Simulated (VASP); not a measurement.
# InBi under strain, part 3 of 4

How does the pressure of InBi answer to a change of volume? The bands are shown for each cell. All runs use PBEsol. The start is a cell from a database of measured crystal structures.

VASP 6.6.1; PBEsol; plane waves and PAW (In_d, Bi_d).

Still holding for the runs below: The k-mesh is coarse for a metal. Spin-orbit coupling is off here; with elements this heavy it splits and shifts levels by tenths of an eV or more.

So far, pressure (GPa): step 2 (reference run) -1.20; step 3 (bands, cell as listed) -1.19; step 4 (bands, volume times 1.04) -2.81; step 5 (bands, volume times 1.08) -4.07.

**6. Bands, sheared, principal strains -1.9, -0.9, +2.9 %**

The cell is sheared at fixed volume, which lowers its symmetry.

Contents of INCAR:

```
SYSTEM = InBi
PREC = Accurate
ENCUT = 400
EDIFF = 1E-06
NELM = 100
ISMEAR = -1
SIGMA = 0.05
LREAL = .FALSE.
ALGO = Normal
GGA = PS
NBANDS = 42
LORBIT = 11
LWAVE = .FALSE.
LCHARG = .FALSE.
KPAR = 4
```

Contents of POSCAR:

```
InBi
1.0
    4.9100000000      0.0110330000     -0.0029420000
    0.0110330000      5.0106490000      0.0864160000
   -0.0028040000      0.0823760000      4.8592730000
In Bi
2 2
Direct
    0.0000000000      0.0000000000      0.0000000000
    0.5000000000      0.5000000000      0.0000000000
    0.0000000000      0.5000000000      0.3930000000
    0.5000000000      0.0000000000      0.6070000000
```

Contents of KPOINTS:

```
Automatic mesh
0
Gamma
6 6 6
0 0 0
```

Contents of KPOINTS_OPT:

```
Line mode
16
Line-mode
Reciprocal
  0.50000000   0.00000000   0.00000000 X
  0.00000000   0.00000000   0.00000000 GAMMA

  0.00000000   0.00000000   0.00000000 GAMMA
  0.00000000   0.00000000  -0.50000000 Y

  0.50000000   0.00000000  -0.50000000 L
  0.00000000   0.00000000   0.00000000 GAMMA

  0.00000000   0.00000000   0.00000000 GAMMA
  0.00000000   0.50000000   0.50000000 Z

  0.50000000   0.50000000   0.50000000 N
  0.00000000   0.00000000   0.00000000 GAMMA

  0.00000000   0.00000000   0.00000000 GAMMA
  0.00000000   0.50000000   0.00000000 M

  0.50000000   0.50000000   0.00000000 R
  0.00000000   0.00000000   0.00000000 GAMMA
```

PAW data sets: In_d and Bi_d (PBE family, release 64).

The run is started by

```sh
$ mpirun -np 4 vasp_std
```

What it wrote:

```text
[... set-up lines as in an earlier step ...]
 entering main loop
       N       E                     dE             d eps       ncg     rms          rms(c)
DAV:   1     0.582898497055E+03    0.58290E+03   -0.23356E+04  9460   0.147E+03
DAV:   2     0.567601579872E+02   -0.52614E+03   -0.51216E+03  9432   0.429E+02
DAV:   3    -0.113467493437E+02   -0.68107E+02   -0.67144E+02 10686   0.172E+02
DAV:   4    -0.145527886991E+02   -0.32060E+01   -0.31994E+01 11148   0.402E+01
DAV:   5    -0.147438325609E+02   -0.19104E+00   -0.19102E+00 15180   0.830E+00    0.323E+00
DAV:   6    -0.146597423826E+02    0.84090E-01   -0.15060E-01 12152   0.428E+00    0.168E+00
DAV:   7    -0.146416928663E+02    0.18050E-01   -0.62074E-02 13024   0.220E+00    0.373E-01
DAV:   8    -0.146410650427E+02    0.62782E-03   -0.82000E-03 13144   0.819E-01    0.125E-01
DAV:   9    -0.146410502484E+02    0.14794E-04   -0.48363E-04 14654   0.158E-01    0.358E-02
DAV:  10    -0.146410462541E+02    0.39944E-05   -0.35766E-05 13006   0.510E-02    0.116E-02
DAV:  11    -0.146410451665E+02    0.10876E-05   -0.28998E-06  9324   0.109E-02    0.233E-03
DAV:  12    -0.146410450719E+02    0.94595E-07   -0.70047E-07  5824   0.745E-03
   1 F= -.14641045E+02 E0= -.14637301E+02  d E =-.748851E-02
 Start KPOINTS_OPT (optional k-point list driver)
k-point batch [1-112\112]
       N       E                     dE             ncg
DAV:   1     0.190189521069E+05   -0.51676E+05     9432
DAV:   2    -0.398450335734E+05   -0.58864E+05     9482
DAV:   3    -0.474453491937E+05   -0.76003E+04    10592
DAV:   4    -0.478124006866E+05   -0.36705E+03    11058
DAV:   5    -0.478336327256E+05   -0.21232E+02    14994
DAV:   6    -0.478339383025E+05   -0.30558E+00    13788
DAV:   7    -0.478339480647E+05   -0.97623E-02    14570
DAV:   8    -0.478339484003E+05   -0.33552E-03    13966
DAV:   9    -0.478339484091E+05   -0.87907E-05     7626
DAV:  10    -0.478339484116E+05   -0.25556E-05     6662
DAV:  11    -0.478339484129E+05   -0.12527E-05     5814
DAV:  12    -0.478339484136E+05   -0.72186E-06     5464
```

Run time: 1.8 min. Hardware: 4 MPI ranks of AMD EPYC 7R43, shared host; peak memory 2.1 GiB.

Parts of OUTCAR (step 6):

```text
   k-points           NKPTS =    112   k-points in BZ     NKDIM =    112   number of bands    NBANDS=     42

   ENCUT  =  400.0 eV  29.40 Ry    5.42 a.u.   8.01  8.17  7.93*2*pi/ulx,y,z

   NELECT =      56.0000    total number of electrons

 E-fermi :   6.8575

 k-point     1 :       0.0000    0.0000    0.0000
  band No.  band energies     occupation
    ...
     23       2.3437      2.00000
     24       3.4831      2.00000
     25       3.6314      2.00000
     26       4.1539      2.00000
     27       4.8150      2.00000
     28       7.5836      0.00000
     29       7.9229      0.00000
     30       8.0329      0.00000
     31       9.8924      0.00000
     32      10.1776      0.00000
    ...

  Total       -0.6389086     -1.1549221     -0.5953685     -0.0498023     -1.0205127      0.0355792
  in kB       -8.5650892    -15.4826679     -7.9813986     -0.6676408    -13.6808017      0.4769682
  external PRESSURE =     -10.6763852 kB  Pullay stress =       0.0000000 kB

 POSITION                                       TOTAL-FORCE (eV/Angst)
 -----------------------------------------------------------------------------------
      0.00000      0.00000      0.00000         0.006061      0.121205      0.043641
      2.46052      2.51084      0.04174        -0.006061     -0.121205     -0.043641
      0.00441      2.53770      1.95290         0.004460     -0.099492      0.000002
      2.45330      0.05552      2.94811        -0.004460      0.099492     -0.000002
 -----------------------------------------------------------------------------------
    total drift:                                0.000000     -0.000000      0.000000

  FREE ENERGIE OF THE ION-ELECTRON SYSTEM (eV)
  ---------------------------------------------------
  free  energy   TOTEN  =       -14.6410450719 eV

  energy  without entropy=      -14.6335565616  energy(sigma->0) =      -14.63730082

[... 15 further parts left out ...]
```

The path and its labels are those of the sheared lattice, so a letter need not mean the same point as in the unstrained cell.

This step gave:

| Property | Result |
| --- | --- |
| SCF cycles | 12 |
| irreducible k-points | 112 |
| symmetry operations | 2 |
| free energy (TOTEN) | -14.64 eV |
| energy at zero smearing | -14.64 eV |
| Fermi energy | 6.857 eV |
| pressure | -1.068 GPa |

Electronic bands along the path, in eV, zero at the Fermi level; # counts the bands kept:

| point | #3 | #4 | #5 | #6 | #7 | #8 | #9 | #10 |
| --- | --- | --- | --- | --- | --- | --- | --- | --- |
| X | -1.85 | -1.84 | -1.60 | -1.59 | 1.32 | 1.33 | 2.79 | 2.79 |
| Γ | -3.23 | -2.70 | -2.04 | 0.73 | 1.07 | 1.18 | 3.03 | 3.32 |
| Y | -1.81 | -1.76 | -1.22 | -1.08 | -0.94 | 1.03 | 2.72 | 3.50 |
| jump to L | -1.27 | -1.27 | -0.88 | -0.88 | -0.11 | -0.10 | 1.87 | 1.88 |
| Γ | -3.23 | -2.70 | -2.04 | 0.73 | 1.07 | 1.18 | 3.03 | 3.32 |
| Z | -1.11 | -1.10 | -0.90 | -0.66 | 0.07 | 0.15 | 1.90 | 2.08 |
| jump to N | -4.10 | -4.10 | -3.64 | -3.63 | 4.19 | 4.24 | 5.73 | 5.79 |
| Γ | -3.23 | -2.70 | -2.04 | 0.73 | 1.07 | 1.18 | 3.03 | 3.32 |
| M | -1.96 | -1.68 | -1.61 | -1.59 | 1.29 | 1.45 | 2.75 | 2.90 |
| jump to R | -1.08 | -1.07 | 0.22 | 0.25 | 0.53 | 0.53 | 0.88 | 0.91 |
| Γ | -3.23 | -2.70 | -2.04 | 0.73 | 1.07 | 1.18 | 3.03 | 3.32 |

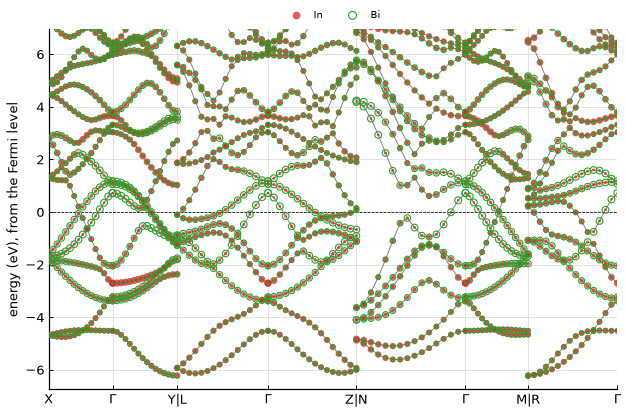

Electronic bands along the path; dots are coloured as in the legend, and their area grows with the weight.

Force by atom:

| atom | x (eV/Å) | y (eV/Å) | z (eV/Å) | size |
| --- | --- | --- | --- | --- |
| In1 | 0.006 | 0.121 | 0.044 | 0.129 |
| In2 | -0.006 | -0.121 | -0.044 | 0.129 |
| Bi3 | 0.004 | -0.099 | 0.000 | 0.100 |
| Bi4 | -0.004 | 0.099 | 0.000 | 0.100 |

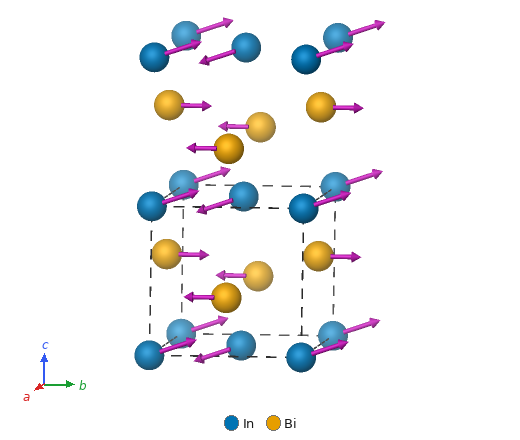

Force as arrows, the longest 0.129 eV/Å. 1×1×2 cells are drawn. Some periodic images of atoms are drawn too.

 The pressure is -1.07 GPa, and the symmetry operations fall from 16 to 2.

**7. Bands, volume times 0.96**

The cell is compressed evenly, with fractional positions held.

INCAR is that of step 6.

Contents of POSCAR:

```
InBi
1.0
    4.9373565728      0.0000000000      0.0000000000
    0.0000000000      4.9373565728      0.0000000000
    0.0000000000      0.0000000000      4.7065191227
In Bi
2 2
Direct
    0.0000000000      0.0000000000      0.0000000000
    0.5000000000      0.5000000000      0.0000000000
    0.0000000000      0.5000000000      0.3930000000
    0.5000000000      0.0000000000      0.6070000000
```

KPOINTS is that of step 6.

Contents of KPOINTS_OPT:

```
Line mode
16
Line-mode
Reciprocal
  0.00000000   0.00000000   0.00000000 GAMMA
  0.00000000   0.50000000   0.00000000 X

  0.00000000   0.50000000   0.00000000 X
  0.50000000   0.50000000   0.00000000 M

  0.50000000   0.50000000   0.00000000 M
  0.00000000   0.00000000   0.00000000 GAMMA

  0.00000000   0.00000000   0.00000000 GAMMA
  0.00000000   0.00000000   0.50000000 Z

  0.00000000   0.00000000   0.50000000 Z
  0.00000000   0.50000000   0.50000000 R

  0.00000000   0.50000000   0.50000000 R
  0.50000000   0.50000000   0.50000000 A

  0.50000000   0.50000000   0.50000000 A
  0.00000000   0.00000000   0.50000000 Z

  0.00000000   0.50000000   0.00000000 X
  0.00000000   0.50000000   0.50000000 R

  0.50000000   0.50000000   0.00000000 M
  0.50000000   0.50000000   0.50000000 A
```

The run is started by

```sh
$ mpirun -np 4 vasp_std
```

What it wrote:

```text
[... set-up lines as in an earlier step ...]
 entering main loop
       N       E                     dE             d eps       ncg     rms          rms(c)
DAV:   1     0.584693769570E+03    0.58469E+03   -0.23291E+04  3368   0.149E+03
DAV:   2     0.569895482469E+02   -0.52770E+03   -0.51409E+03  3368   0.432E+02
DAV:   3    -0.113742762857E+02   -0.68364E+02   -0.67346E+02  3880   0.173E+02
DAV:   4    -0.145698874993E+02   -0.31956E+01   -0.31888E+01  3940   0.403E+01
DAV:   5    -0.147636980644E+02   -0.19381E+00   -0.19379E+00  5442   0.831E+00    0.348E+00
DAV:   6    -0.146738533982E+02    0.89845E-01   -0.15564E-01  4344   0.451E+00    0.182E+00
DAV:   7    -0.146541854390E+02    0.19668E-01   -0.64424E-02  4636   0.231E+00    0.378E-01
DAV:   8    -0.146534244962E+02    0.76094E-03   -0.87666E-03  4734   0.859E-01    0.137E-01
DAV:   9    -0.146533897583E+02    0.34738E-04   -0.49599E-04  5192   0.160E-01    0.405E-02
DAV:  10    -0.146533845584E+02    0.51999E-05   -0.37685E-05  4642   0.540E-02    0.134E-02
DAV:  11    -0.146533833395E+02    0.12188E-05   -0.28108E-06  3304   0.107E-02    0.245E-03
DAV:  12    -0.146533832138E+02    0.12577E-06   -0.72194E-07  2228   0.754E-03
   1 F= -.14653383E+02 E0= -.14649020E+02  d E =-.872618E-02
 Start KPOINTS_OPT (optional k-point list driver)
k-point batch [1-40\144]
       N       E                     dE             ncg
DAV:   1     0.809881569580E+04   -0.26885E+05     3408
DAV:   2    -0.131484194386E+05   -0.21247E+05     3376
DAV:   3    -0.159259953869E+05   -0.27776E+04     3820
DAV:   4    -0.160610812352E+05   -0.13509E+03     3846
DAV:   5    -0.160691936300E+05   -0.81124E+01     5372
DAV:   6    -0.160693023192E+05   -0.10869E+00     4948
DAV:   7    -0.160693054940E+05   -0.31747E-02     5194
DAV:   8    -0.160693055964E+05   -0.10248E-03     4866
DAV:   9    -0.160693055997E+05   -0.32679E-05     2682
DAV:  10    -0.160693056005E+05   -0.79574E-06     2312
[...]
k-point batch [121-144\144]
       N       E                     dE             ncg
DAV:   1     0.214438289563E+05   -0.29210E+05     2032
DAV:   2     0.878164969942E+04   -0.12662E+05     2040
DAV:   3     0.715926075571E+04   -0.16224E+04     2396
DAV:   4     0.708586336800E+04   -0.73397E+02     2454
DAV:   5     0.708147793363E+04   -0.43854E+01     3312
DAV:   6     0.708142879681E+04   -0.49137E-01     2932
DAV:   7     0.708142704718E+04   -0.17496E-02     3112
DAV:   8     0.708142698598E+04   -0.61207E-04     3066
DAV:   9     0.708142698439E+04   -0.15836E-05     1632
DAV:  10     0.708142698393E+04   -0.46350E-06     1396
```

Elapsed: 74 s, on 4 MPI ranks; peak memory 1.1 GiB.

OUTCAR, selected parts (step 7):

```text
   ENCUT  =  400.0 eV  29.40 Ry    5.42 a.u.   8.05  8.05  7.68*2*pi/ulx,y,z

   NELECT =      56.0000    total number of electrons

 E-fermi :   7.3024

 k-point     1 :       0.0000    0.0000    0.0000
  band No.  band energies     occupation
    ...
     23       3.0257      2.00000
     24       3.7923      2.00000
     25       3.7923      2.00000
     26       4.5200      2.00000
     27       5.3045      2.00000
     28       8.1667      0.00000
     29       8.3608      0.00000
     30       8.3608      0.00000
     31      10.8069      0.00000
     32      10.8069      0.00000
    ...

  Total        0.3430921      0.3430921      1.1612380      0.0000000      0.0000000      0.0000000
  in kB        4.7910693      4.7910693     16.2159731      0.0000000      0.0000000      0.0000000
  external PRESSURE =       8.5993706 kB  Pullay stress =       0.0000000 kB

 POSITION                                       TOTAL-FORCE (eV/Angst)
 -----------------------------------------------------------------------------------
      0.00000      0.00000      0.00000        -0.000000     -0.000000      0.000000
      2.46868      2.46868      0.00000        -0.000000      0.000000      0.000000
      0.00000      2.46868      1.84966         0.000000      0.000000      0.185472
      2.46868      0.00000      2.85686        -0.000000      0.000000     -0.185472
 -----------------------------------------------------------------------------------
    total drift:                                0.000000     -0.000000      0.000000

  FREE ENERGIE OF THE ION-ELECTRON SYSTEM (eV)
  ---------------------------------------------------
  free  energy   TOTEN  =       -14.6533832138 eV

  energy  without entropy=      -14.6446570340  energy(sigma->0) =      -14.64902012

[... 4 parts as in an earlier step ...]

[... 12 further parts left out ...]
```

This step gave:

- irreducible k-points: 40
- symmetry operations: 16
- free energy (TOTEN): -14.65 eV
- energy at zero smearing: -14.65 eV
- Fermi energy: 7.302 eV
- pressure: 0.8599 GPa

Electronic bands along the path, in eV, zero at the Fermi level; # counts the bands kept:

| point | #3 | #4 | #5 | #6 | #7 | #8 | #9 | #10 |
| --- | --- | --- | --- | --- | --- | --- | --- | --- |
| Γ | -3.51 | -2.78 | -2.00 | 0.86 | 1.06 | 1.06 | 3.50 | 3.50 |
| X | -1.80 | -1.80 | -1.68 | -1.68 | 1.39 | 1.39 | 3.03 | 3.03 |
| M | -0.91 | -0.91 | 0.34 | 0.34 | 0.91 | 0.91 | 0.98 | 0.98 |
| Γ | -3.51 | -2.78 | -2.00 | 0.86 | 1.06 | 1.06 | 3.50 | 3.50 |
| Z | -1.90 | -1.90 | -1.23 | -1.23 | -1.06 | 0.89 | 2.99 | 3.69 |
| R | -1.23 | -1.23 | -0.87 | -0.87 | -0.04 | -0.04 | 1.89 | 1.89 |
| A | -4.26 | -4.26 | -3.80 | -3.80 | 4.39 | 4.39 | 6.18 | 6.18 |
| Z | -1.90 | -1.90 | -1.23 | -1.23 | -1.06 | 0.89 | 2.99 | 3.69 |
| jump to X | -1.80 | -1.80 | -1.68 | -1.68 | 1.39 | 1.39 | 3.03 | 3.03 |
| R | -1.23 | -1.23 | -0.87 | -0.87 | -0.04 | -0.04 | 1.89 | 1.89 |
| jump to M | -0.91 | -0.91 | 0.34 | 0.34 | 0.91 | 0.91 | 0.98 | 0.98 |
| A | -4.26 | -4.26 | -3.80 | -3.80 | 4.39 | 4.39 | 6.18 | 6.18 |

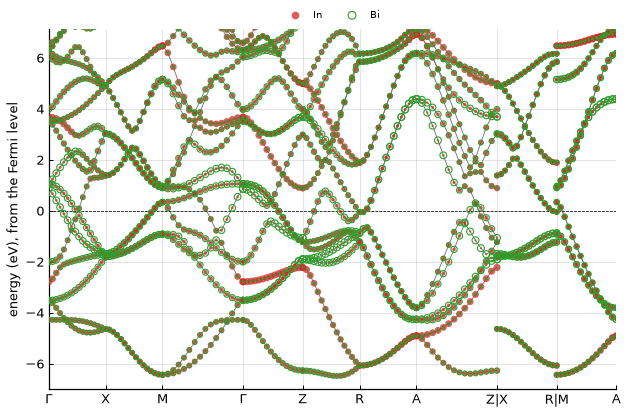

Electronic bands along the path; dots are coloured as in the legend, and their area grows with the weight.

Force by atom:

| atom | x (eV/Å) | y (eV/Å) | z (eV/Å) | size |
| --- | --- | --- | --- | --- |
| In1 | 0.000 | 0.000 | 0.000 | 0.000 |
| In2 | 0.000 | 0.000 | 0.000 | 0.000 |
| Bi3 | 0.000 | 0.000 | 0.185 | 0.185 |
| Bi4 | 0.000 | 0.000 | -0.185 | 0.185 |

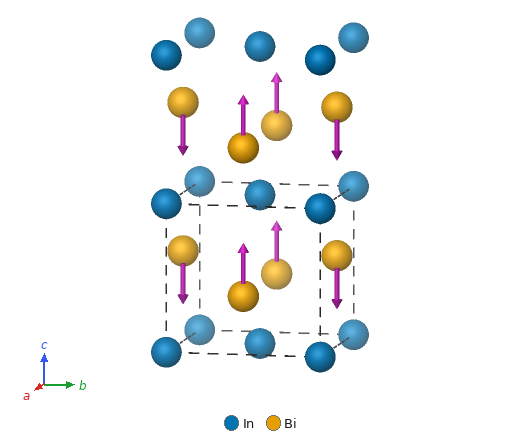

Force as arrows, the longest 0.185 eV/Å. 1×1×2 cells are drawn. Some periodic images of atoms are drawn too.

 The pressure is 0.86 GPa.

(Part 3 of 4 ends here.)

[Lines on the potential files, build, host, timing and source positions are cut from VASP's logs without a mark.]

[Logs are printed without paths, hosts, clocks, repeated set-up lines and the standing remarks that a program may print on its own settings, such as how far it seeks lower states.]

[Hosts, paths, dates, database ids (printed as entryN), source tags and the programs' standing remarks are cut or masked in the printed files.]

[A measured line is paired with the nearest computed mode of its activity, which favours agreement.]

[In band tables of VASP the shares of atoms and orbitals are scaled to a sum of 1 inside the atoms' spheres.]
